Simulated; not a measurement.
# CH2Se (quintet): correlated methods under varied settings

Aim: run CH2Se (quintet) at one geometry under a spread of methods and options, and see what each costs and gives.

Program: an electronic-structure code, Gaussian basis. Level of theory: the settings change from run to run. These are calculated values, not measurements.

29 further runs of the same task are left out: 13 that didn't finish, 16 set aside as unsound or not needed.

## (1) The system

The geometry is a PBE0/def2-TZVP stationary point (not a proven minimum) of the parent state, kept for this charge and spin. No spin-orbit coupling is included. The filled d shell of Se may be among the frozen orbitals whatever the setting's name suggests; the logs give the count.

4 atoms, charge 0, spin multiplicity 5.

Atoms are counted from 1 here; the program's logs count them from 0.

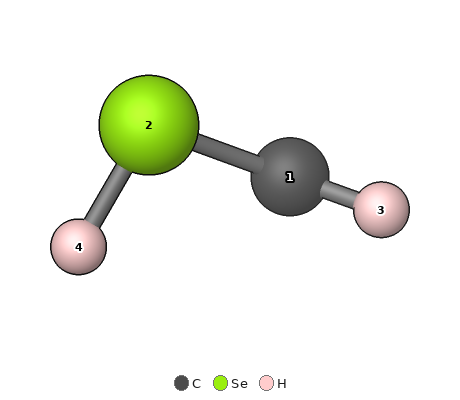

The structure; carbon dark grey, selenium green, hydrogen pink; atoms are numbered from 1 in the order of the file.

As a file:

```
C    -0.1382    0.0631    1.5565
Se    0.0124   -0.0276   -0.2598
H     0.6196   -0.0163    2.3303
H     0.0556    1.4286   -0.5243
```

## (2) HF/cc-pVDZ

Input file in.yaml:

```yaml
crystal:
  periodic: [false, false, false]
  atoms:
    - {symbol: C, position_ang: [-0.138178, 0.063138, 1.556475]}
    - {symbol: Se, position_ang: [0.012399, -0.027633, -0.259811]}
    - {symbol: H, position_ang: [0.619602, -0.016251, 2.330305]}
    - {symbol: H, position_ang: [0.055644, 1.428588, -0.524289]}
basis:
  gaussian: {orbitals: cc-pVDZ}
magnetization: {spin_polarized: false, initial_magnetization: 4}
hamiltonian: {xc: hf}
output: {orbitals: {seedname: orbitals}}
```

Command:

```bash
> dft run in.yaml --threads 1 --pin off --events-out ev --progress --plain --max-ram 2393MiB
```

Log:

```text
Functional definition: HF
  name "HF"
  cite "Fock, Z. Phys. 61, 126 (1930) doi:10.1007/BF01340294"
  parent pbe
  exchange = exact_x
  correlation = 0
547 factors; integrals over basis functions are off by at most 1.2e-3 eV
mean field evaluation 1: about -66354.1921 eV, gradient 1.3e1 eV
mean field evaluation 2: about -66354.2410 eV, gradient 1.3e1 eV
mean field evaluation 4: about -66355.7990 eV, gradient 2.1e0 eV
mean field evaluation 8: about -66355.8645 eV, gradient 4.5e-1 eV
mean field evaluation 16: about -66355.9126 eV, gradient 5.3e-4 eV
mean field evaluation 32: about -66355.8973 eV, gradient 5.3e-1 eV
mean field evaluation 64: about -66343.6093 eV, gradient 2.8e1 eV
mean field evaluation 96: about -66355.7897 eV, gradient 8.4e-1 eV
mean field -66355.91260682 eV, -2438.5348106476 hartree, gradient 2.2e-5 eV, S^2 6.000000; 1 other end points of the search recorded, 0 dependent functions left out
reference -66355.91260682 eV, -2438.5348106476 hartree; 23, 19 occupied and 28, 32 virtual orbitals, 547 factors
Total energy: -66355.91260682 eV, -2438.5348106476 hartree
```

It took 3.8 s on 1 thread of AMD EPYC, shared host.

## (3) NEVPT4(SD)(8,6)/STO-3G

in.yaml: that of step 2 with these lines changed.

```diff
@@ -8,5 +8,4 @@
 basis:
-  gaussian: {orbitals: cc-pVDZ}
+  gaussian: {orbitals: STO-3G}
 magnetization: {spin_polarized: false, initial_magnetization: 4}
-hamiltonian: {xc: hf}
-output: {orbitals: {seedname: orbitals}}
+correlation: {method: fic_nevpt4_sd, electrons: outside_noble_gas, active_space: {window: {electrons: 8, orbitals: 6}}}
```

The command is unchanged.

Log:

```text
Functional definition: HF
  name "HF"
  cite "Fock, Z. Phys. 61, 126 (1930) doi:10.1007/BF01340294"
  parent pbe
  exchange = exact_x
  correlation = 0
272 factors; integrals over basis functions are off by at most 2.4e-5 eV
mean field evaluation 1: about -65624.7735 eV, gradient 7.3e0 eV
mean field evaluation 2: about -65624.8349 eV, gradient 7.3e0 eV
mean field evaluation 4: about -65625.5408 eV, gradient 4.8e-1 eV
mean field evaluation 8: about -65625.5495 eV, gradient 3.7e-1 eV
mean field evaluation 16: about -65625.6004 eV, gradient 1.3e-6 eV
mean field evaluation 32: about -65625.4654 eV, gradient 6.4e-1 eV
mean field -65625.60042252 eV, -2411.6963328980 hartree, gradient 1.3e-6 eV, S^2 6.000000; 3 other end points of the search recorded, 0 dependent functions left out
reference -65625.60042252 eV, -2411.6963328980 hartree; 23, 19 occupied and 2, 6 virtual orbitals, 272 factors
state -65625.61810774 eV, -2411.6969828179 hartree
state -65625.61810774 eV, -2411.6969828179 hartree; corrected -65627.06214056 eV, -2411.7500500451 hartree
Total energy: -65627.06214056 eV, -2411.7500500451 hartree
```

Wall time 2.5 s (1 thread of AMD EPYC, shared host).

From the report: 15 determinants; active occupations 2.00, 2.00, 1.00, 1.00, 1.00, 1.00.

## (4) BCCD/cc-pVDZ

Input file in.yaml:

```yaml
crystal:
  periodic: [false, false, false]
  atoms:
    - {symbol: C, position_ang: [-0.138178, 0.063138, 1.556475]}
    - {symbol: Se, position_ang: [0.012399, -0.027633, -0.259811]}
    - {symbol: H, position_ang: [0.619602, -0.016251, 2.330305]}
    - {symbol: H, position_ang: [0.055644, 1.428588, -0.524289]}
basis:
  gaussian: {orbitals: cc-pVDZ}
magnetization: {spin_polarized: true, initial_magnetization: 4}
hamiltonian: {xc: {name: PBE}, pseudopotentials: {relativity: none}}
correlation: {method: bccd, electrons: valence, diis_vectors: 1}
scf: {lower_state_search: off}
```

Same command.

Log, cut to the lines that bear on the results:

```text
Functional definition: PBE
  name "PBE"
  cite "Perdew, Burke & Ernzerhof, Phys. Rev. Lett. 77, 3865 (1996) doi:10.1103/PhysRevLett.77.3865"
  parent pbe
[...]
547 factors; integrals over basis functions are off by at most 1.2e-3 eV
[...]
mean field -66397.39749088 eV, -2440.0593520175 hartree, gradient 2.7e-6 eV, S^2 6.005589; 0 other end points of the search recorded, 0 dependent functions left out
10 core orbitals not correlated: weight in the atoms' cores, before any rotation towards them, 1.000 or more for the frozen orbitals, at most 0.000 for the correlated occupied ones
reference -66355.52635539 eV, -2438.5206161695 hartree; 13, 9 occupied and 28, 32 virtual orbitals, 547 factors
second order -5.94389080 eV of doubles, -0.41888599 eV of singles
cycle   1  -6.74575932 eV  change   -3.9e-1 eV  update   5.9e-2
[...]
cycle  32  -6.97062211 eV  change   -9.8e-6 eV  update   2.6e-5
Total energy: -66362.49697750 eV, -2438.7767818071 hartree
Checks for a lower state left out: stability, starts, cluster_reference, orbital_swaps, neighbouring_geometries, increment
```

Wall time 14 s (1 thread of AMD EPYC, shared host).

From the report: ⟨S²⟩ of the determinant 6.006 (pure quintet: 6.00); correlation -6.9706 eV; largest double amplitude 0.03.

## (5) CASSCF(6,6)/6-31G

Input file in.yaml:

```yaml
crystal:
  periodic: [false, false, false]
  atoms:
    - {symbol: C, position_ang: [-0.138178, 0.063138, 1.556475]}
    - {symbol: Se, position_ang: [0.012399, -0.027633, -0.259811]}
    - {symbol: H, position_ang: [0.619602, -0.016251, 2.330305]}
    - {symbol: H, position_ang: [0.055644, 1.428588, -0.524289]}
basis:
  gaussian: {orbitals: 6-31G, fitting: {mean_field: def2-universal-jkfit}, point_charges: [{charge: 0.50, position_ang: [3.839, 0.370, 0.503]}]}
magnetization: {spin_polarized: false, initial_magnetization: 4}
correlation: {active_space: {window: {electrons: 6, orbitals: 6}, states: [{multiplicity: 5, weights: [0.5, 1, 0.5, 1]}]}}
```

The command is unchanged.

Log:

```text
Functional definition: HF
  name "HF"
  cite "Fock, Z. Phys. 61, 126 (1930) doi:10.1007/BF01340294"
  parent pbe
  exchange = exact_x
  correlation = 0
377 factors; integrals over basis functions are off by at most 6.8e-2 eV
mean field evaluation 1: about -66344.2358 eV, gradient 1.3e1 eV
mean field evaluation 2: about -66345.5987 eV, gradient 6.5e0 eV
mean field evaluation 4: about -66345.7730 eV, gradient 5.4e-1 eV
mean field evaluation 8: about -66345.7969 eV, gradient 2.2e-3 eV
mean field evaluation 16: about -66345.6890 eV, gradient 8.4e-1 eV
mean field -66345.79694546 eV, -2438.1630669494 hartree, gradient 2.3e-6 eV, S^2 6.000000; 4 other end points of the search recorded, 0 dependent functions left out
reference -66345.79694546 eV, -2438.1630669494 hartree; 23, 19 occupied and 19, 23 virtual orbitals, 377 factors
state -66345.89276968 eV, -2438.1665884246 hartree
state -66345.07749644 eV, -2438.1366276855 hartree
state -66343.81254061 eV, -2438.0901414161 hartree
state -66342.51049304 eV, -2438.0422920506 hartree
Total energy: -66344.14688154 eV, -2438.1024282188 hartree
```

Wall time 4 s (1 thread of AMD EPYC, shared host).

From the report: 36 determinants; active occupations (of the averaged states) 1.50, 1.49, 1.00, 1.00, 0.67, 0.35.

## (6) HF/6-31G

Input file in.yaml:

```yaml
crystal:
  periodic: [false, false, false]
  atoms:
    - {symbol: C, position_ang: [-0.138178, 0.063138, 1.556475]}
    - {symbol: Se, position_ang: [0.012399, -0.027633, -0.259811]}
    - {symbol: H, position_ang: [0.619602, -0.016251, 2.330305]}
    - {symbol: H, position_ang: [0.055644, 1.428588, -0.524289]}
basis:
  gaussian: {orbitals: 6-31G}
magnetization: {spin_polarized: false, initial_magnetization: 4}
hamiltonian: {xc: hf}
output: {orbitals: {seedname: orbitals}}
```

The command is unchanged.

Log:

```text
Functional definition: HF
  name "HF"
  cite "Fock, Z. Phys. 61, 126 (1930) doi:10.1007/BF01340294"
  parent pbe
  exchange = exact_x
  correlation = 0
443 factors; integrals over basis functions are off by at most 5.0e-4 eV
mean field evaluation 1: about -66344.1597 eV, gradient 1.3e1 eV
mean field evaluation 2: about -66344.3680 eV, gradient 1.3e1 eV
mean field evaluation 4: about -66345.8534 eV, gradient 2.1e0 eV
mean field evaluation 8: about -66345.8942 eV, gradient 3.0e-1 eV
mean field evaluation 16: about -66345.9149 eV, gradient 5.6e-3 eV
mean field evaluation 32: about -66345.7932 eV, gradient 1.1e0 eV
mean field evaluation 64: about -66345.8920 eV, gradient 2.4e-1 eV
mean field evaluation 96: about -66345.8431 eV, gradient 6.7e-1 eV
mean field evaluation 128: about -66345.9149 eV, gradient 3.2e-4 eV
mean field -66345.91491690 eV, -2438.1674023197 hartree, gradient 1.6e-5 eV, S^2 6.000000; 2 other end points of the search recorded, 0 dependent functions left out
reference -66345.91491690 eV, -2438.1674023197 hartree; 23, 19 occupied and 19, 23 virtual orbitals, 443 factors
Total energy: -66345.91491690 eV, -2438.1674023197 hartree
```

Run time: 2.9 s. Hardware: 1 thread of AMD EPYC, shared host.

## (7) CISD/def2-SVP

in.yaml: that of step 6 with these lines changed.

```diff
@@ -8,5 +8,4 @@
 basis:
-  gaussian: {orbitals: 6-31G}
+  gaussian: {orbitals: def2-SVP}
 magnetization: {spin_polarized: false, initial_magnetization: 4}
-hamiltonian: {xc: hf}
-output: {orbitals: {seedname: orbitals}}
+correlation: {active_space: {ras: {orbitals: [4, 4, 33], electrons: 12, max_holes: 2, max_particles: 2}, fixed_orbitals: true}}
```

Same command.

Log:

```text
Functional definition: HF
  name "HF"
  cite "Fock, Z. Phys. 61, 126 (1930) doi:10.1007/BF01340294"
  parent pbe
  exchange = exact_x
  correlation = 0
558 factors; integrals over basis functions are off by at most 1.1e-3 eV
mean field evaluation 1: about -66346.0787 eV, gradient 1.3e1 eV
mean field evaluation 2: about -66346.1202 eV, gradient 1.3e1 eV
mean field evaluation 4: about -66347.6261 eV, gradient 2.3e0 eV
mean field evaluation 8: about -66347.6847 eV, gradient 4.0e-1 eV
mean field evaluation 16: about -66347.7208 eV, gradient 2.3e-6 eV
mean field evaluation 32: about -66347.7185 eV, gradient 1.6e-1 eV
mean field -66347.72079093 eV, -2438.2337669661 hartree, gradient 2.2e-6 eV, S^2 6.000000; 5 other end points of the search recorded, 0 dependent functions left out
reference -66347.72079093 eV, -2438.2337669661 hartree; 23, 19 occupied and 33, 37 virtual orbitals, 558 factors
state -66353.56814415 eV, -2438.4486532337 hartree
Total energy: -66353.56814415 eV, -2438.4486532337 hartree
```

It took 32 s on 1 thread of AMD EPYC, shared host.

From the report: 467,465 determinants.

## (8) CASSCF(4,5)/cc-pVDZ

in.yaml: that of step 7 with these lines changed.

```diff
@@ -8,4 +8,4 @@
 basis:
-  gaussian: {orbitals: def2-SVP}
+  gaussian: {orbitals: cc-pVDZ}
 magnetization: {spin_polarized: false, initial_magnetization: 4}
-correlation: {active_space: {ras: {orbitals: [4, 4, 33], electrons: 12, max_holes: 2, max_particles: 2}, fixed_orbitals: true}}
+correlation: {active_space: {window: {electrons: 4, orbitals: 5}, states: [{multiplicity: 5, weights: [1, 1, 1]}]}}
```

The command is unchanged.

Log:

```text
Functional definition: HF
  name "HF"
  cite "Fock, Z. Phys. 61, 126 (1930) doi:10.1007/BF01340294"
  parent pbe
  exchange = exact_x
  correlation = 0
991 factors; integrals over basis functions are off by at most 2.3e-7 eV
mean field evaluation 1: about -66354.2341 eV, gradient 1.3e1 eV
mean field evaluation 2: about -66354.2426 eV, gradient 1.3e1 eV
mean field evaluation 4: about -66355.8035 eV, gradient 2.1e0 eV
mean field evaluation 8: about -66355.8856 eV, gradient 3.0e-1 eV
mean field evaluation 16: about -66355.9128 eV, gradient 2.4e-6 eV
mean field evaluation 32: about -66355.9127 eV, gradient 1.3e-1 eV
mean field -66355.91279752 eV, -2438.5348176557 hartree, gradient 2.6e-6 eV, S^2 6.000000; 6 other end points of the search recorded, 0 dependent functions left out
reference -66355.91279752 eV, -2438.5348176557 hartree; 23, 19 occupied and 28, 32 virtual orbitals, 991 factors
state -66355.78572344 eV, -2438.5301477695 hartree
state -66354.96103110 eV, -2438.4998408847 hartree
state -66348.72837763 eV, -2438.2707950946 hartree
Total energy: -66353.15837739 eV, -2438.4335945829 hartree
```

It took 11 s on 1 thread of AMD EPYC, shared host.

From the report: 5 determinants; active occupations (of the averaged states) 1.00, 1.00, 0.67, 0.67, 0.67.

## (9) BCCD(T)/STO-3G

in.yaml: that of step 8 with these lines changed.

```diff
@@ -8,4 +8,7 @@
 basis:
-  gaussian: {orbitals: cc-pVDZ}
+  gaussian: {orbitals: STO-3G}
 magnetization: {spin_polarized: false, initial_magnetization: 4}
-correlation: {active_space: {window: {electrons: 4, orbitals: 5}, states: [{multiplicity: 5, weights: [1, 1, 1]}]}}
+hamiltonian: {xc: {name: PBE}}
+correlation: {method: bccd_t, electrons: outside_noble_gas}
+scf: {lower_state_search: off}
+output: {forces: true}
```

Same command.

Log, cut to the lines that bear on the results:

```text
Functional definition: PBE
  name "PBE"
  cite "Perdew, Burke & Ernzerhof, Phys. Rev. Lett. 77, 3865 (1996) doi:10.1103/PhysRevLett.77.3865"
  parent pbe
[...]
272 factors; integrals over basis functions are off by at most 2.4e-5 eV
[...]
mean field -65654.49394838 eV, -2412.7581503888 hartree, gradient 3.4e-6 eV, S^2 6.000000; 0 other end points of the search recorded, 0 dependent functions left out
15 core orbitals not correlated: weight in the atoms' cores, before any rotation towards them, 0.997 or more for the frozen orbitals, at most 0.002 for the correlated occupied ones
reference -65625.23167643 eV, -2411.6827817291 hartree; 8, 4 occupied and 2, 6 virtual orbitals, 272 factors
second order -1.06157214 eV of doubles, -0.23723306 eV of singles
cycle   1  -1.69065274 eV  change   -3.9e-1 eV  update   5.9e-2
[...]
cycle  16  -1.91020277 eV  change    1.6e-6 eV  update   1.3e-6
perturbative correction -0.01532594 eV, -0.0005632179 hartree
[...]
Total energy: -65627.15720514 eV, -2411.7535436039 hartree
Atom 0 at    -0.138178     0.063138     1.556475 Å, force    -1.059653     2.473290     7.418413 eV/Å
Atom 1 at     0.012399    -0.027633    -0.259811 Å, force     0.306364    -9.917632   -10.348648 eV/Å
Atom 2 at     0.619602    -0.016251     2.330305 Å, force     0.584050     0.367761     0.946327 eV/Å
Atom 3 at     0.055644     1.428588    -0.524289 Å, force     0.169239     7.076581     1.983908 eV/Å
Dipole moment:     0.005063     0.052521     0.017033 e Å
Checks for a lower state left out: starts, cluster_reference, orbital_swaps, neighbouring_geometries, increment
```

It took 4.1 s on 1 thread of AMD EPYC, shared host.

From the report: correlation -1.9255 eV; largest double amplitude 0.07.

## (10) CCSD(T) on ROHF/6-31G*

in.yaml: that of step 9 with these lines changed.

```diff
@@ -8,7 +8,5 @@
 basis:
-  gaussian: {orbitals: STO-3G}
+  gaussian: {orbitals: "6-31G*"}
 magnetization: {spin_polarized: false, initial_magnetization: 4}
-hamiltonian: {xc: {name: PBE}}
-correlation: {method: bccd_t, electrons: outside_noble_gas}
-scf: {lower_state_search: off}
+correlation: {method: ccsd_t, electrons: outside_noble_gas, diis_vectors: 4}
 output: {forces: true}
```

The command is unchanged.

Log, cut to the lines that bear on the results:

```text
Functional definition: HF
  name "HF"
  cite "Fock, Z. Phys. 61, 126 (1930) doi:10.1007/BF01340294"
  parent pbe
[...]
536 factors; integrals over basis functions are off by at most 8.9e-4 eV
[...]
mean field -66348.31303037 eV, -2438.2555313641 hartree, gradient 5.4e-6 eV, S^2 6.000000; 7 other end points of the search recorded, 0 dependent functions left out
[...]
determinant -66348.31303037 eV, -2438.2555313641 hartree, with singles and doubles -66354.09602085 eV, -2438.4680523447 hartree
determinant -66347.36393702 eV, -2438.2206528269 hartree, with singles and doubles -66353.21820001 eV, -2438.4357930238 hartree
determinant -66346.23619267 eV, -2438.1792089865 hartree, with singles and doubles -66352.13847993 eV, -2438.3961140427 hartree
15 core orbitals not correlated: weight in the atoms' cores, before any rotation towards them, 1.000 or more for the frozen orbitals, at most 0.000 for the correlated occupied ones
reference -66348.31303037 eV, -2438.2555313641 hartree; 8, 4 occupied and 31, 35 virtual orbitals, 536 factors
second order -4.78098913 eV of doubles, -0.14612183 eV of singles
cycle   1  -5.78289087 eV  change    1.0e-4 eV  update   2.4e-3
[...]
cycle  15  -5.78362796 eV  change   -4.7e-7 eV  update   2.9e-7
perturbative correction -0.14372613 eV, -0.0052818379 hartree
[...]
Total energy: -66354.24038446 eV, -2438.4733576094 hartree
Atom 0 at    -0.138178     0.063138     1.556475 Å, force    -0.576539     1.450838     4.650453 eV/Å
Atom 1 at     0.012399    -0.027633    -0.259811 Å, force     0.289373    -4.762400    -6.237259 eV/Å
Atom 2 at     0.619602    -0.016251     2.330305 Å, force     0.238629     0.170792     0.336386 eV/Å
Atom 3 at     0.055644     1.428588    -0.524289 Å, force     0.048537     3.140770     1.250421 eV/Å
Dipole moment:     0.087211     0.155759     0.114672 e Å
```

Run time: 23 s. Hardware: 1 thread of AMD EPYC, shared host.

From the report: correlation -5.9274 eV; T1 0.025; largest double amplitude 0.03.

## (11) All runs side by side

Where basis and cores are those of an earlier UCCSDT(Q)/cc-pVDZ run (-66362.3456 eV), and the state is the same kind, the miss against it is given.

```csv
level,correlated,functions,energy (eV),from UCCSDT(Q) (meV),time
HF/cc-pVDZ,,51,-66355.9126,6433.0,3.8 s
"NEVPT4(SD)(8,6)/STO-3G",outside noble gas,25,-65627.0621,,2.5 s
BCCD/cc-pVDZ (on PBE orbitals),valence,51,-66362.4970,,14 s
"CASSCF(6,6)/6-31G (mean of several states, beside a point charge)",,42,-66344.1469,,4 s
HF/6-31G,,42,-66345.9149,,2.9 s
CISD/def2-SVP,outside noble gas,56,-66353.5681,,32 s
"CASSCF(4,5)/cc-pVDZ (mean of several states)",,51,-66353.1584,,11 s
BCCD(T)/STO-3G (on PBE orbitals),outside noble gas,25,-65627.1572,,4.1 s
CCSD(T) on ROHF/6-31G*,outside noble gas,54,-66354.2404,,23 s
```

## (12) Results

```
quantity                          value
    runs                              9
quickest  NEVPT4(SD)(8,6)/STO-3G, 2.5 s
 slowest            CISD/def2-SVP, 32 s
```

**Reading.** Total energies in different bases, with other cores or another treatment of relativity can't be set against each other. CISD/def2-SVP took 13 times as long as NEVPT4(SD)(8,6)/STO-3G; the jobs differ in more than the method. Hartree-Fock, CASSCF and CASCI lack dynamic correlation by design.
